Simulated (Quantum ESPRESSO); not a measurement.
# Resistivity of Pt from phonon scattering

Pt (space group Fm3̄m, No. 225), a = 3.889 Å. Computed with LDA in Quantum ESPRESSO: phonons by linear response on 6 × 6 × 6 wavevectors and couplings interpolated to a 24 × 24 × 24 mesh.

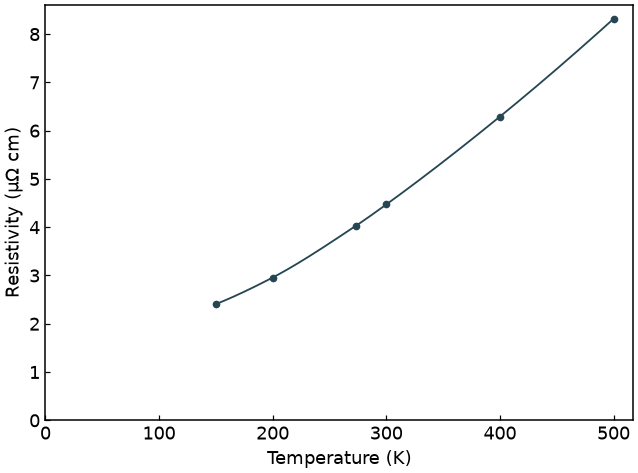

At 300 K scattering by phonons gives 4.47 μΩ cm. The measured resistivity of Pt is 10.8 μΩ cm, so the calculation is 59 % too low. Impurities, defects and surfaces, which add to the resistivity of a real sample, are left out.

Spin–orbit coupling is left out; with Pt in the crystal it can change these values noticeably.

Measured cost of this study's runs, whether or not they are used above (LDA, Pt, 1 atom, k-mesh 12×12×12, cutoff 1034 eV), all on 16 MPI ranks of Arm Neoverse V2, shared host:

| program | run | q-mesh | fine q-mesh | dense mesh | wall time |
| --- | --- | --- | --- | --- | --- |
| Quantum ESPRESSO's pw.x | SCF | – | – | – | 2.1 s |
| Quantum ESPRESSO's ph.x | phonons by linear response | 6×6×6 | – | – | 18 min |
| Quantum ESPRESSO's epw.x | resistivity from the Boltzmann equation | 6×6×6 | 12×12×12 | 24×24×24 | 9 min |

Each time is that of one step. Some steps read the files of earlier runs, which need not all be listed here.

[This study's Quantum ESPRESSO runs used version 7.5.]
